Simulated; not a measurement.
**GdAlGa: single-point calculation**

System: GdAlGa (P-6m2, 6 atoms in the cell).
Method: DFT PBEsol+U, scalar-relativistic, plane waves, PAW, Ueff = 7 eV on Gd f, spin-polarised.

The structure derives from a Materials Project entry. It belongs to a series of runs on one base structure; here: coarse mesh, to find the state of the open shells. Figures and captions count atoms from 1; the log counts them from 0 in places.

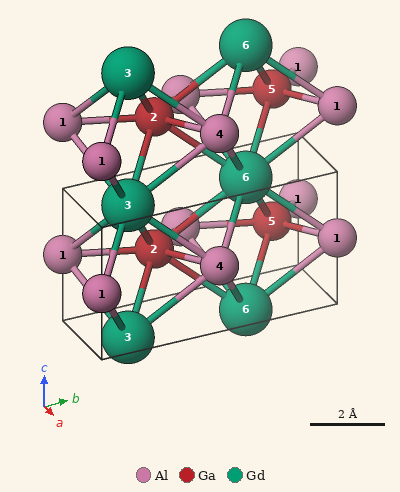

Fig. 1: The structure (ball-and-stick view of the cell of the calculation, repeated 1 × 1 × 2, seen slightly off an axis; atoms are numbered from 1 in the order of the input).

### Input file
```yaml
crystal:
  lattice:
    - [4.4499258688, 0.0, 0.0]
    - [-4.4499258688, 7.7074976946, 0.0]
    - [0.0, 0.0, 3.7144838622]
  atoms:
    - { symbol: Al, position: [0.0, 0.0, 0.5] }
    - { symbol: Ga, position: [0.3333333333, 0.3333333333, 0.5] }
    - { symbol: Gd, position: [0.6666666667, 0.1666666667, 0.0], spin: 7.0 }
    - { symbol: Al, position: [0.0, 0.5, 0.5] }
    - { symbol: Ga, position: [0.3333333333, 0.8333333333, 0.5] }
    - { symbol: Gd, position: [0.6666666667, 0.6666666667, 0.0], spin: -7.0 }
basis:
  ecutwfc: 420
  ecutrho_ratio: 4
kpoints:
  mp_grid: { grid: [4, 4, 4] }
hamiltonian:
  xc: pbesol
  hubbard: { sites: [{ species: Gd, l: f, u_eff: 7.0 }] }
scf:
  occupations: { method: gaussian, width: 0.05 }
output:
  forces: true
  stress: true
  eigenvalues: true
  populations: true
  hubbard: { sites: [{ species: Gd, l: f }] }
magnetization:
  spin_polarized: true
```

Run on 4 threads of AMD EPYC (Zen 3), 32 GiB of memory available, shared host.

Command:
```bash
dft run input.yaml --threads 4 --pin off --max-ram 9216MiB --backend cpu --events-out ev --progress --plain --runs-dir out
```

### What the program printed
```
Al: projections on atomic orbitals take those of the free atom [Ne] 3s2 3p1, of charge +0.00 (hamiltonian.pseudopotentials.projection_atoms); the dataset's partial waves leave at most 3.3e-8 of an orbital's norm unspanned inside its sphere
Ga: projections on atomic orbitals take those of the free atom [Ar] 3d10 4s2 4p1, of charge +0.00 (hamiltonian.pseudopotentials.projection_atoms); the dataset's partial waves leave at most 1.1e-6 of an orbital's norm unspanned inside its sphere
Gd: projections on atomic orbitals take those of the free atom [Kr 4d10] 4f7 5s2 5p6 5d1 6s2, of charge +0.00 (hamiltonian.pseudopotentials.projection_atoms); the dataset's partial waves leave at most 2.5e-4 of an orbital's norm unspanned inside its sphere
Engine: dft, x86_64-unknown-linux-gnu
Pseudopotentials: kind: paw
Pseudopotential: Al, paw, valence charge 3, recommended cutoff 420 eV (normal), Al.paw
Pseudopotential: Ga, paw, valence charge 13, recommended cutoff 420 eV (normal), Ga.paw
Pseudopotential: Gd, paw, valence charge 18, recommended cutoff 420 eV (normal), Gd.paw
Functional definition: PBEsol
  exchange = pbesol_x
  correlation = pbesol_c
Crystal: 6 atoms, lattice volume = 127.399 Å³
Basis set: ecut = 420 eV, 2503 PW (Γ), exchange–correlation on 60×120×50 points (8 copies of the dense FFT grid, shifted against one another)
Bands: 50, of which v1, the nominal top of the filled ones, is band 34 counted from 1 (33 counted from 0)
Symmetry: 4 space group operations
Space group: Pmm2 (ITA 25), of the structure as read, at distance tolerance 5.0e-5 Å
Magnetic group: BNS 25.64 (UNI 162), of the structure as read, at distance tolerance 5.0e-5 Å
k-points: 27 of 64 (time reversal used)
Non-local potential: Al, projectors of the file, l = 0: 2, l = 1: 2, l = 2: 1
Non-local potential: Ga, projectors of the file, l = 0: 2, l = 1: 2, l = 2: 3, l = 3: 1
Non-local potential: Gd, projectors of the file, l = 0: 3, l = 1: 2, l = 2: 2, l = 3: 3
PAW form: soft (Blöchl's): semilocal exchange-correlation on the pseudo side does not see the compensation charge
PAW frozen core: Al, regenerated for the run's functional, and the local potential with it (the file was generated under x = pbe(κ = 0.804, μ = 0.2195149727645171), c = pbe(β = 0.06672455060314922))
PAW frozen core: Ga, regenerated for the run's functional, and the local potential with it (the file was generated under x = pbe(κ = 0.804, μ = 0.2195149727645171), c = pbe(β = 0.06672455060314922))
PAW frozen core: Gd, regenerated for the run's functional, and the local potential with it (the file was generated under x = pbe(κ = 0.804, μ = 0.2195149727645171), c = pbe(β = 0.06672455060314922))
PAW one-centre angular grid: Al, 110 points (default); XC on 64 Gauss nodes
PAW one-centre angular grid: Ga, 590 points (default); XC on 64 Gauss nodes
PAW one-centre angular grid: Gd, 590 points (default); XC on 64 Gauss nodes
Initial density: superposition of atomic densities (chi_scale 0.1, normalization cell)
Starting moments: Σ|m| = 14 μB on 2 of 6 sites
Starting magnetic order: antiferromagnet; a translation exchanges its spin sublattices: spin-degenerate at every k-point
Initial wavefunctions: pseudopotential atomic-orbital guess
Functional: x = pbesol(κ = 0.804, μ = 0.12345679012345678), c = pbesol(β = 0.046)
SCF iter   1: F=—  HF=-26992.656101 eV  |F-HF|=—  |Δ(HF+E_count)|=         —  Δρ=3.39e-2 (↑3.39e-2 ↓3.39e-2)  dr2=2.76e0  dr2_m=7.31e-1  M=0.000 μB ∫|m|=14.580 μB  β_m=0.30  ethr=3.10e-3  ⟨swp⟩=6.6  Hψ=5574  notcnv=0  defer=20
Mixer restart at iter 1: flushing history
preconditioner: auto → Kerker (q_TF=auto, 2.457 Å⁻¹)  [metal: Δε(μ)=0.034 eV  Ē_g=13.846 eV  σ=0.050 eV  W_gap=0.36  n_scr=38 (ndim 8)  ℏωp=26.3 eV  f_vac=0.000  D(μ)=3.52/eV (n_scr^D=24)]
spin=Collinear: Kerker preconditioning applied to the charge; magnetization (m = ρ↑ − ρ↓) channel mixes plain (no charge-response kernel on spin).
SCF iter   2: F=—  HF=-26993.737048 eV  |F-HF|=—  |Δ(HF+E_count)|=    1.08e0  Δρ=2.56e-2 (↑2.56e-2 ↓2.56e-2)  dr2=1.42e0  dr2_m=4.66e-1  M=0.000 μB ∫|m|=14.636 μB  β_m=0.65  ethr=3.10e-3  ⟨swp⟩=2.8  Hψ=2175  notcnv=0  defer=262
SCF iter   3: F=—  HF=-26994.946111 eV  |F-HF|=—  |Δ(HF+E_count)|=    1.21e0  Δρ=5.70e-3 (↑5.70e-3 ↓5.70e-3)  dr2=1.68e-1  dr2_m=1.88e-3  M=0.000 μB ∫|m|=14.732 μB  β_m=0.57  ethr=2.09e-3  ⟨swp⟩=3.6  Hψ=2697  notcnv=0  defer=267
SCF iter   4: F=—  HF=-26994.818539 eV  |F-HF|=—  |Δ(HF+E_count)|=   1.28e-1  Δρ=1.95e-3 (↑1.95e-3 ↓1.95e-3)  dr2=1.68e-2  dr2_m=1.16e-3  M=0.000 μB ∫|m|=14.759 μB  β_m=0.78  ethr=2.47e-4  ⟨swp⟩=3.1  Hψ=2777  notcnv=0  defer=271
SCF iter   5: F=—  HF=-26994.830329 eV  |F-HF|=—  |Δ(HF+E_count)|=   1.18e-2  Δρ=1.04e-3 (↑1.04e-3 ↓1.04e-3)  dr2=4.18e-3  dr2_m=1.63e-4  M=0.000 μB ∫|m|=14.773 μB  β_m=0.70  ethr=2.48e-5  ⟨swp⟩=2.6  Hψ=2486  notcnv=0  defer=271
SCF iter   6: F=—  HF=-26994.827004 eV  |F-HF|=—  |Δ(HF+E_count)|=   3.33e-3  Δρ=3.77e-4 (↑3.77e-4 ↓3.77e-4)  dr2=3.12e-4  dr2_m=6.54e-5  M=0.000 μB ∫|m|=14.777 μB  β_m=0.85  ethr=6.15e-6  ⟨swp⟩=2.0  Hψ=2389  notcnv=0  defer=271
SCF iter   7: F=—  HF=-26994.826978 eV  |F-HF|=—  |Δ(HF+E_count)|=   2.53e-5  Δρ=8.34e-5 (↑8.34e-5 ↓8.34e-5)  dr2=3.17e-5  dr2_m=1.42e-6  M=0.000 μB ∫|m|=14.780 μB  β_m=0.84  ethr=4.59e-7  ⟨swp⟩=2.1  Hψ=2033  notcnv=0  defer=271
SCF iter   8: F=—  HF=-26994.826974 eV  |F-HF|=—  |Δ(HF+E_count)|=   4.49e-6  Δρ=2.23e-5 (↑2.23e-5 ↓2.23e-5)  dr2=2.60e-6  dr2_m=4.51e-8  M=0.000 μB ∫|m|=14.780 μB  β_m=0.92  ethr=4.66e-8  ⟨swp⟩=2.0  Hψ=2265  notcnv=0  defer=271
SCF iter   9: F=—  HF=-26994.826974 eV  |F-HF|=—  |Δ(HF+E_count)|=   8.54e-8  Δρ=3.01e-6 (↑3.01e-6 ↓3.01e-6)  dr2=5.40e-8  dr2_m=6.09e-10  M=0.000 μB ∫|m|=14.780 μB  β_m=0.96  ethr=3.82e-9  ⟨swp⟩=2.0  Hψ=2262  notcnv=0  defer=271
SCF iter  10: F=-26994.826974 eV  HF=-26994.826974 eV  |F-HF|=1.32e-9  |Δ(HF+E_count)|=   9.56e-9  Δρ=7.64e-7 (↑7.64e-7 ↓7.64e-7)  dr2=3.88e-9  dr2_m=6.43e-11  M=0.000 μB ∫|m|=14.780 μB  ethr=7.93e-11  ⟨swp⟩=11.9  Hψ=7814  notcnv=0
SCF 1 converged in 10 iterations: F = -26994.826974 eV  dr2 = 3.88e-9
  greatest PAW one-centre occupation: 0.998 electrons in one spin orbital (limit 2), on the Gd atom at site 5 (counted from 0), in its partial waves of l = 0
```

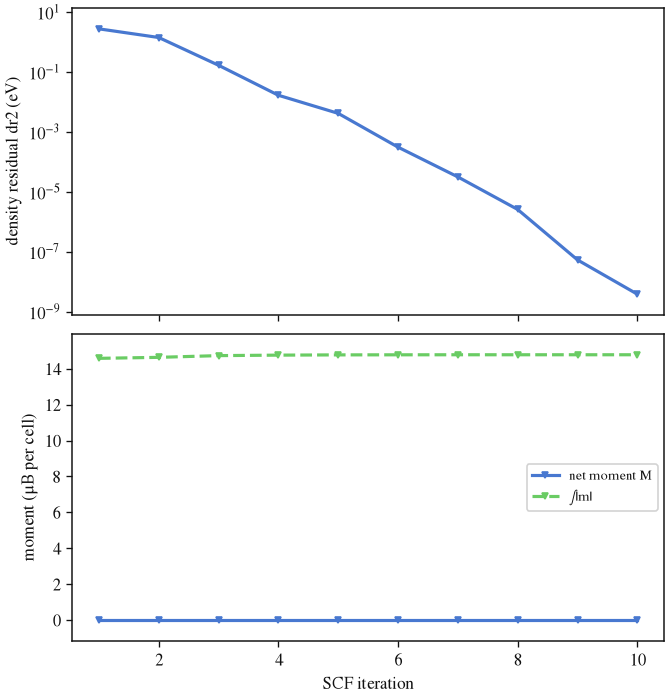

Fig. 2: Convergence of the self-consistent field: density residual dr2 and magnetic moment against the SCF iteration. The residual falls at every step. The net moment stays at 0.0 μB per cell.

```
WARN: an SCF from ferromagnetic starting moments (0.00, 0.00, -7.00, 0.00, 0.00, -7.00 Bohr magnetons, atom by atom) was not made, by what the run has read of turns of its moments that order reads lower: the deck asks for what bars it, or types moments that do (magnetization.spin_polarized, in the input reference, names some of the keys), or the run goes by scf.lower_state_search: light, the default, which as a rule tries one only behind a close that has lost an order of both signs, or on which an open d or half-filled 4f shell of a PAW file has lost a moment that was set nearer to Hund's than to what is left; or, under a Hubbard U, one that names an f shell that the input leaves bare beside given moments, or a larger moment for a shell of low spin that is given one. standard, with a start from the atoms, tries one behind each close (in a relaxation, ahead of its steps or at their end). To set out from that order, type those moments (crystal.atoms[].spin; where shells were raised to Hund's moment, beside crystal.symmetry.detect: false) under scf.lower_state_search: light. The bands of the close that named these starting moments, or of the one ahead of a search that led to it (under cold or Methfessel-Paxton smearing those of the Gaussian ahead of it) read a cost of -17.21 meV for the turn to them, carried on from a small turn
SCF converged after 10 iterations
Magnetization: 0.0000 μB (34.0000 up, 34.0000 down)
Absolute magnetization: 14.7820 μB (∫|ρ↑−ρ↓|, with the PAW one-centre terms)
Spin contamination: 7.1926 ħ² per cell (⟨S²⟩ above its minimum at these occupations)
Per-site moments (μB) at R_I (Å): [(-0.0005140061323019943, 1.059780932901522), (-0.0027836065841475564, 1.059780932901522), (7.15481073881287, 1.3076940302344378), (0.0005140061323016949, 1.0597809329015222), (0.0027836065841471322, 1.0597809329015222), (-7.154810738812868, 1.3076940302344378)]
Free energy (F): -26994.826974 eV
Harris-Foulkes:  -26994.826974 eV  (|F-HF|=1.32e-9)
Internal energy: -26994.822128 eV  (E = F + TS)
E sigma→0 (E₀):  -26994.824551 eV
Entropy (-TS):   -0.004846 eV (-0.808 meV/atom)
Fermi energy:    10.919329 eV
--- Per-component energies (eV) ---
  E_band       = -151.879036
  E_kinetic    = 1088.754101
  E_local      = -8330.143175  (includes V_loc(G=0)·N_el)
  E_nonlocal   = 1442.693795
  E_hartree    = 3703.528020
  E_xc         = -682.774170
  E_vxc        = -683.982977  (∫ρ·V_xc dr)
  E_hubbard    = 0.113771  (on-site DFT+U / exact-exchange correction)
  E_vhub       = -48.823100  (the Hubbard potential's part of the band-sum identity)
  E_paw        = -17493.217714  (= ΣΔE_a)
  E_vpaw       = -1027.433452  (= ΣTr[D̂ρ^β])
  E_aug_tail   = -0.000227  (compensation charges beyond the density's cutoff)
  E_ewald      = -6726.863104
  E_core_change = 3.086575  (= ΣΔE_core)
  E_smearing   = -0.004846  (= −TS)
  E_closure    = -0.000000  (closes the sum)
  Σ components = -26994.826974   (vs F -26994.826974, Δ=0.00e0)
--- Forces (eV/Å), atoms counted from 1 ---
  atom   1  Al     0.00000000     0.00726650     0.00000000
  atom   2  Ga     0.00000000    -0.00632801    -0.00000000
  atom   3  Gd     0.00000000    -0.00093907    -0.00000000
  atom   4  Al     0.00000000     0.00726650     0.00000000
  atom   5  Ga     0.00000000    -0.00632801    -0.00000000
  atom   6  Gd     0.00000000    -0.00093907    -0.00000000
  max |Σ_I F_I| component: 1.15e-6 eV/Å
--- Stress (GPa, compression-positive) ---
       -2.795374       0.000000      -0.000000
        0.000000      -3.189451      -0.000000
       -0.000000      -0.000000      -3.091229
  P = ⅓ Tr σ = -3.0254 GPa (-30.254 kbar)
--- Band table (eV; the first three rows and the last of 54) ---
  k-point 0 ↑: bands = ["-34.1400", "-31.0178", "-11.5489", "-11.5121", "-11.3902", "-9.2680", "-9.2200", "-9.0621", "-3.5568", "-3.5421", "-3.5414", "-3.5402", "-3.5326", "-3.5255", "-3.5057", "-3.5056", "-3.5037", "-3.5009", "1.8651", "2.5741", "2.5882", "2.6027", "2.6107", "2.6178", "2.6190", "2.6387", "4.0438", "5.0292", "9.2868", "9.3156", "9.5467", "9.6375", "10.6259", "11.3125", "11.5769", "12.7021", "13.7037", "13.7326", "13.7558", "13.7967", "13.8502", "14.4922", "14.6046", "14.7580", "14.8657", "14.8759", "14.8986", "14.9893", "15.0111", "15.0880"]
  k-point 1 ↑: bands = ["-34.1327", "-31.0082", "-11.5483", "-11.5277", "-11.4945", "-9.2672", "-9.2381", "-9.1964", "-3.5507", "-3.5471", "-3.5468", "-3.5336", "-3.5197", "-3.5117", "-3.5093", "-3.5082", "-3.5075", "-3.5052", "2.5075", "2.5909", "2.6029", "2.6069", "2.6077", "2.6127", "2.6209", "2.6807", "4.2096", "5.6579", "8.8034", "9.1050", "9.9024", "9.9338", "10.2817", "10.3600", "11.6985", "11.7006", "11.9522", "12.2690", "13.3309", "13.9367", "14.3173", "14.4426", "14.5234", "14.6246", "14.8738", "14.9109", "14.9116", "15.0464", "15.0964", "15.2337"]
  k-point 2 ↑: bands = ["-34.1254", "-30.9986", "-11.7007", "-11.5063", "-11.4768", "-9.4617", "-9.2079", "-9.1726", "-3.5511", "-3.5508", "-3.5450", "-3.5336", "-3.5221", "-3.5149", "-3.5136", "-3.5063", "-3.4986", "-3.4892", "2.5560", "2.5768", "2.5964", "2.6097", "2.6205", "2.6343", "2.6402", "3.7391", "4.3236", "6.7364", "6.8431", "8.6386", "9.0183", "9.5758", "10.6900", "10.7100", "11.5375", "11.5423", "12.2111", "12.2507", "13.0818", "13.3955", "14.0774", "14.5816", "14.6431", "14.7656", "14.8264", "14.9111", "14.9164", "14.9197", "15.0984", "15.4232"]
  k-point 26 ↓: bands = ["-34.1243", "-30.9970", "-11.6895", "-11.5258", "-11.5018", "-9.4434", "-9.2417", "-9.2036", "-3.5468", "-3.5451", "-3.5337", "-3.5309", "-3.5212", "-3.5204", "-3.5087", "-3.5066", "-3.4901", "-3.4885", "2.5747", "2.5761", "2.5988", "2.6094", "2.6203", "2.6326", "2.6361", "4.3973", "4.4513", "6.3676", "6.5031", "8.8752", "8.9064", "9.0434", "9.1870", "9.7712", "9.9072", "12.9292", "13.4391", "13.6127", "13.9603", "14.1948", "14.5759", "14.7858", "14.8631", "14.9097", "14.9121", "14.9690", "15.0262", "15.1419", "15.8356", "16.0018"]
Occupation matrices written to [file]
--- Löwdin populations: 6 sites ---
  site symbol       q [e]    m [muB]
     0     Al      2.9061    -0.0069
     1     Ga     13.4011    -0.0105
     2     Gd     17.6391     7.3351
     3     Al      2.9061     0.0069
     4     Ga     13.4011     0.0105
     5     Gd     17.6391    -7.3351
  spilling = 0.001581 (of n_electrons = 68.000000)
--- Occupation matrices: 2 shells (run DFT+U table (all-electron-ortho-atomic); ε = 1.10e-4) ---
  Gd2 f_4F: site group D3h (-6m2); on the run's cell C2v (mm2)
  Gd2 f_4F up     Tr n = 6.9955  λ = 0.999 0.999 0.999 0.999 1.000 1.000 1.000  [2× xyz 0.50 E''(1.00)/B1(0.50) | 2× z3 0.50 A2''(0.50)/A1(0.50) | 3× xz2 0.33 E'(0.67)/B2(0.67)]
  Gd2 f_4F dn     Tr n = 0.0118  λ = 0.001 0.001 0.002 0.002 0.002 0.002 0.002  [z3 1.00 A2''(1.00)/B1(1.00) | x(x2-3y2) 0.98 A2'(0.98)/B2(1.00) | y(3x2-y2) 0.98 A1'(0.98)/A1(1.00) | xyz 1.00 E''(1.00)/A2(1.00) | z(x2-y2) 1.00 E''(1.00)/B1(1.00) | xz2 0.98 E'(0.98)/B2(1.00) | yz2 0.98 E'(0.98)/A1(1.00)]
  Gd5 f_4F: site group D3h (-6m2); on the run's cell C2v (mm2)
  Gd5 f_4F up     Tr n = 0.0118  λ = 0.001 0.001 0.002 0.002 0.002 0.002 0.002  [z3 1.00 A2''(1.00)/B1(1.00) | x(x2-3y2) 0.98 A2'(0.98)/B2(1.00) | y(3x2-y2) 0.98 A1'(0.98)/A1(1.00) | xyz 1.00 E''(1.00)/A2(1.00) | z(x2-y2) 1.00 E''(1.00)/B1(1.00) | xz2 0.98 E'(0.98)/B2(1.00) | yz2 0.98 E'(0.98)/A1(1.00)]
  Gd5 f_4F dn     Tr n = 6.9955  λ = 0.999 0.999 0.999 0.999 1.000 1.000 1.000  [2× xyz 0.50 E''(1.00)/B1(0.50) | 2× z3 0.50 A2''(0.50)/A1(0.50) | 3× xz2 0.33 E'(0.67)/B2(0.67)]
  Tr n, λ and their labels are of the run-group-symmetrised matrices; stabiliser: 8 of 16 elements of G0×{1,Θ} (closed), max defect 3.8e-15 at τ = 2.3e-5
```

### File populations.tsv
```
# site	symbol	l	j	q_up	q_dn
# orbitals = lowdin
# n_electrons = 68.000000
# spilling = 0.001581
# projection_atom_Al: [Ne] 3s2 3p1
# projection_atom_Ga: [Ar] 3d10 4s2 4p1
# projection_atom_Gd: [Kr 4d10] 4f7 5s2 5p6 5d1 6s2
0	Al	0_3S	-	0.395015	0.399252
0	Al	1_3P	-	1.054569	1.057232
1	Ga	0_4S	-	0.530663	0.533104
1	Ga	1_4P	-	1.175314	1.183706
1	Ga	2_3D	-	4.989338	4.989000
2	Gd	0_5S	-	0.970086	0.973849
2	Gd	0_6S	-	0.170297	0.147790
2	Gd	1_5P	-	2.986496	2.977479
2	Gd	2_5D	-	1.363090	1.038258
2	Gd	3_4F	-	6.997114	0.014604
3	Al	0_3S	-	0.399252	0.395015
3	Al	1_3P	-	1.057232	1.054569
4	Ga	0_4S	-	0.533104	0.530663
4	Ga	1_4P	-	1.183706	1.175314
4	Ga	2_3D	-	4.989000	4.989338
5	Gd	0_5S	-	0.973849	0.970086
5	Gd	0_6S	-	0.147790	0.170297
5	Gd	1_5P	-	2.977479	2.986496
5	Gd	2_5D	-	1.038258	1.363090
5	Gd	3_4F	-	0.014604	6.997114
```

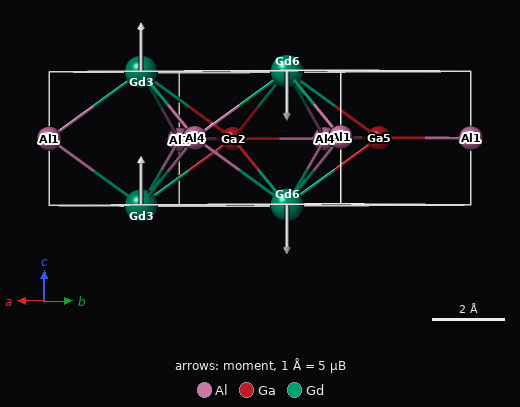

Fig. 3: Magnetic moments of the sites as white arrows (ball-and-stick view of the cell of the calculation, seen at an oblique angle; atoms are numbered from 1 in the order of the input); small moments hardly show. The run is collinear, so the axis drawn is arbitrary. Site moments: Gd3 (7.15 μB); Gd6 (−7.15 μB). They are counted near the atoms and needn't add up to the moment of the cell.

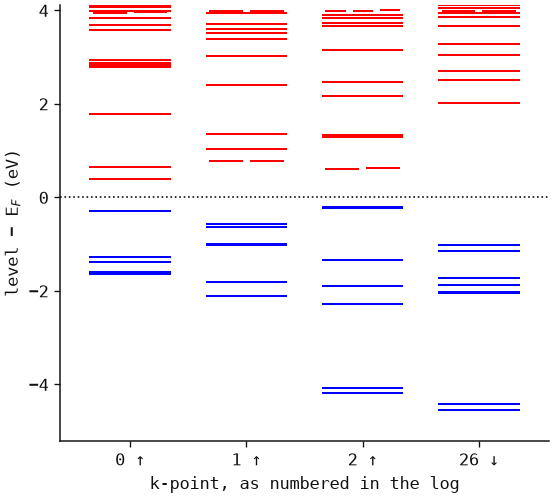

Fig. 4: Kohn–Sham levels near the Fermi level (dotted) at the few k-points that the log prints; levels within 0.02 eV of each other stand side by side. The system is metallic on the full mesh.

### Summary

- outcome: converged
- space group (tolerance 0.01 Å): P-6m2 (187)
- electrons treated: 68
- free energy: −26994.8270 eV
- Fermi energy: 10.919 eV
- gap on the k-point mesh: none (metallic)
- net moment of the cell: 0.00 μB
- integrated absolute moment: 14.78 μB
- pressure: −3.03 GPa
- largest force (length of the vector): 0.007 eV/Å
- wall time: 13 s (CPU time 46 s)
- peak memory: 0.75 GiB

### Remarks

The electronic state found may not be the lowest one. The program warns: another magnetic order may lie lower. DFT+U on an f shell has many self-consistent states, and spin–orbit coupling is left out here.
